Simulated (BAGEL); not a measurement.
**HF/def2-SVP (density fitting with cc-pvqz-jkfit) run of C4H6 (methylenecyclopropane)**

Aim: the vertical ionisation energy of C4H6 (methylenecyclopropane) at HF/def2-SVP (density fitting with cc-pvqz-jkfit), from 2 runs. 

The results are computed with BAGEL 1.2.2.

2 further runs of the same task are left out: 2 set aside as unsound or not needed. Runs told in other sessions of the task aren't counted.

**The experiment to reproduce.**

NIST CCCBDB quotes, for the gas: dipole moment 0.4 D.

The runs below are set against these values where they give the same quantity.

## 1. The structure to begin with

The species is C4H6 (10 atoms), meant as a singlet with charge 0. SMILES: `C=C1CC1`. The shape is that of a PBE0-D4/def2-TZVP optimisation.

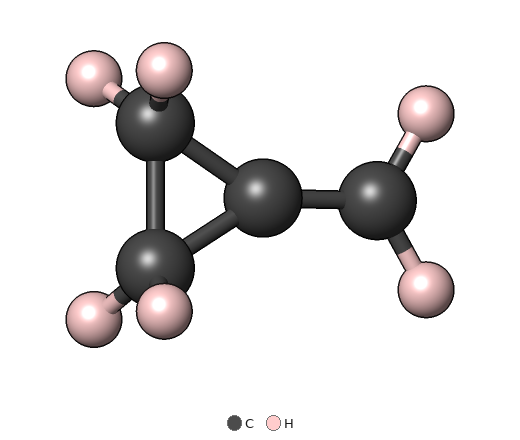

Viewed from a chosen angle; carbon dark grey, hydrogen pink.

## 2. A single-point energy at HF/def2-SVP (density fitting with cc-pvqz-jkfit)

Contents of hf.json:

```json
{ "bagel" : [

{
  "title" : "molecule",
  "basis" : "svp",
  "df_basis" : "cc-pvqz-jkfit",
  "angstrom" : true,
  "geometry" : [
    { "atom" : "C", "xyz" : [   -1.246550,    0.749310,   -0.827290 ] },
    { "atom" : "C", "xyz" : [   -0.267200,    0.160900,   -0.177320 ] },
    { "atom" : "C", "xyz" : [    0.559730,   -1.024530,    0.014480 ] },
    { "atom" : "C", "xyz" : [    0.756050,    0.233700,    0.858730 ] },
    { "atom" : "H", "xyz" : [   -1.784520,    0.237140,   -1.617880 ] },
    { "atom" : "H", "xyz" : [   -1.546990,    1.765000,   -0.593050 ] },
    { "atom" : "H", "xyz" : [    0.122140,   -1.892780,    0.496620 ] },
    { "atom" : "H", "xyz" : [    1.316520,   -1.257730,   -0.727620 ] },
    { "atom" : "H", "xyz" : [    1.642590,    0.831980,    0.674530 ] },
    { "atom" : "H", "xyz" : [    0.448240,    0.197000,    1.898790 ] }
  ]
},
{ "title" : "hf", "charge" : 0 },
{ "title" : "print", "file" : "orbitals.molden", "orbitals" : true }

]}
```

Launch:

```bash
$ BAGEL_NUM_THREADS=1 BAGEL hf.json > hf.out
```

Standard output:

```text
* using 1 threads per process

  ===============================================================
  ===============================================================

  *** Geometry ***

  { "atom" : "C", "xyz" : [     -2.355638,      1.415991,     -1.563352 ] },
  { "atom" : "C", "xyz" : [     -0.504935,      0.304057,     -0.335086 ] },
  { "atom" : "C", "xyz" : [      1.057736,     -1.936081,      0.027363 ] },
  { "atom" : "C", "xyz" : [      1.428727,      0.441629,      1.622765 ] },
  { "atom" : "H", "xyz" : [     -3.372254,      0.448130,     -3.057350 ] },
  { "atom" : "H", "xyz" : [     -2.923387,      3.335367,     -1.120702 ] },
  { "atom" : "H", "xyz" : [      0.230811,     -3.576836,      0.938476 ] },
  { "atom" : "H", "xyz" : [      2.487862,     -2.376765,     -1.375003 ] },
  { "atom" : "H", "xyz" : [      3.104045,      1.572214,      1.274677 ] },
  { "atom" : "H", "xyz" : [      0.847051,      0.372276,      3.588193 ] },

  Number of auxiliary basis functions:      730

  Since a DF basis is specified, we compute 2- and 3-index integrals:
    o Being stored without compression. Storage requirement is 0.043 GB

  Number of basis functions:       86
  Number of electrons      :       30

    * METHOD: MOLECULE                             0.59

  *** RHF ***

  === Nuclear Repulsion ===
   109.8413280263

      * DIIS with orbital gradients will be used.

  === RHF iteration (svp) ===
      0       -154.64698371          0.01464624           0.09
      1       -154.76143676          0.00605102           0.09
      2       -154.77630776          0.00170154           0.08
      3       -154.77772067          0.00045525           0.08
      4       -154.77784179          0.00012631           0.09
      5       -154.77785310          0.00003039           0.08
      6       -154.77785433          0.00001348           0.08
      7       -154.77785450          0.00000413           0.08
      8       -154.77785452          0.00000105           0.08
      9       -154.77785452          0.00000028           0.08
     10       -154.77785452          0.00000010           0.08
     11       -154.77785452          0.00000004           0.08
     12       -154.77785452          0.00000001           0.08
     13       -154.77785452          0.00000000           0.08
    * SCF iteration converged.

    * Permanent dipole moment:
           (   -0.108501,     0.065273,    -0.072095) a.u.

    * METHOD: HF                                   1.37

    * METHOD: PRINT                                0.02

  ===============================================================
```

Wall time 2.1 s (1 thread of Arm Neoverse V1, shared host); peak memory 0.15 GiB.

## 3. The doublet cation

Contents of hf.json:

```json
{ "bagel": [

{
  "title": "molecule",
  "basis": "svp",
  "df_basis": "cc-pvqz-jkfit",
  "angstrom": true,
  "geometry": [
    { "atom": "C", "xyz": [   -1.246550,    0.749310,   -0.827290 ] },
    { "atom": "C", "xyz": [   -0.267200,    0.160900,   -0.177320 ] },
    { "atom": "C", "xyz": [    0.559730,   -1.024530,    0.014480 ] },
    { "atom": "C", "xyz": [    0.756050,    0.233700,    0.858730 ] },
    { "atom": "H", "xyz": [   -1.784520,    0.237140,   -1.617880 ] },
    { "atom": "H", "xyz": [   -1.546990,    1.765000,   -0.593050 ] },
    { "atom": "H", "xyz": [    0.122140,   -1.892780,    0.496620 ] },
    { "atom": "H", "xyz": [    1.316520,   -1.257730,   -0.727620 ] },
    { "atom": "H", "xyz": [    1.642590,    0.831980,    0.674530 ] },
    { "atom": "H", "xyz": [    0.448240,    0.197000,    1.898790 ] }
  ]
},
{ "title": "uhf", "charge": 1, "nopen": 1 },
{ "title": "print", "file": "orbitals.molden", "orbitals": true }

]}
```

Launch:

```bash
$ BAGEL_NUM_THREADS=1 BAGEL hf.json > hf.out
```

Standard output:

```text
* using 1 threads per process

  ===============================================================
  ===============================================================

  *** Geometry ***

  { "atom" : "C", "xyz" : [     -2.355638,      1.415991,     -1.563352 ] },
  { "atom" : "C", "xyz" : [     -0.504935,      0.304057,     -0.335086 ] },
  { "atom" : "C", "xyz" : [      1.057736,     -1.936081,      0.027363 ] },
  { "atom" : "C", "xyz" : [      1.428727,      0.441629,      1.622765 ] },
  { "atom" : "H", "xyz" : [     -3.372254,      0.448130,     -3.057350 ] },
  { "atom" : "H", "xyz" : [     -2.923387,      3.335367,     -1.120702 ] },
  { "atom" : "H", "xyz" : [      0.230811,     -3.576836,      0.938476 ] },
  { "atom" : "H", "xyz" : [      2.487862,     -2.376765,     -1.375003 ] },
  { "atom" : "H", "xyz" : [      3.104045,      1.572214,      1.274677 ] },
  { "atom" : "H", "xyz" : [      0.847051,      0.372276,      3.588193 ] },

  Number of auxiliary basis functions:      730

  Since a DF basis is specified, we compute 2- and 3-index integrals:
    o Being stored without compression. Storage requirement is 0.043 GB

  Number of basis functions:       86
  Number of electrons      :       30

    * METHOD: MOLECULE                             0.58

  *** Open-shell HF ***

  === Nuclear Repulsion ===
   109.8413280263

      * DIIS with orbital gradients will be used.

  === UHF iteration (svp) ===
      0       -154.35788370          0.02407435           0.20
      1       -154.45514908          0.00965822           0.17
      2       -154.46636332          0.00398840           0.19
      3       -154.46853403          0.00128563           0.19
      4       -154.46898687          0.00023791           0.19
      5       -154.46902527          0.00004004           0.18
      6       -154.46902801          0.00000925           0.16
      7       -154.46902868          0.00000378           0.16
      8       -154.46902900          0.00000154           0.16
      9       -154.46902908          0.00000080           0.16
     10       -154.46902912          0.00000051           0.16
     11       -154.46902913          0.00000036           0.16
     12       -154.46902913          0.00000022           0.16
     13       -154.46902913          0.00000012           0.16
     14       -154.46902913          0.00000006           0.16
     15       -154.46902913          0.00000005           0.16
     16       -154.46902913          0.00000004           0.16
     17       -154.46902913          0.00000002           0.16
     18       -154.46902913          0.00000001           0.16
     19       -154.46902913          0.00000001           0.16
    * SCF iteration converged.

    * S^2 (UHF) is 0.7548

    * Permanent dipole moment:
           (    0.632057,    -0.379912,     0.419445) a.u.

    * METHOD: UHF                                  3.67

    * METHOD: PRINT                                0.02

  ===============================================================
```

Wall time 4.5 s (1 thread of Arm Neoverse V1, shared host); peak memory 0.15 GiB.

## 4. Outcome

Level: HF/def2-SVP (density fitting with cc-pvqz-jkfit).

| quantity | value |
| --- | --- |
| singlet C4H6: total energy | -154.77785 Eh |
| singlet C4H6: dipole moment | 0.37 D |
| singlet C4H6: HOMO energy | -9.91 eV |
| singlet C4H6: LUMO energy | 4.23 eV |
| singlet C4H6: HOMO–LUMO gap | 14.14 eV |
| doublet cation: total energy | -154.46903 Eh |
| doublet cation: ⟨S²⟩ | 0.755 |
| vertical ionisation energy (to the doublet cation) | 8.404 eV |

Removing an electron at fixed nuclei costs 8.40 eV (811 kJ/mol). −ε(HOMO) before ionisation, 9.91 eV, is 1.51 eV above this ionisation energy. At HF/def2-SVP: Experiment gives 0.40 D for the dipole moment (NIST CCCBDB), so the computed value is 0.03 D (7 %) too low.
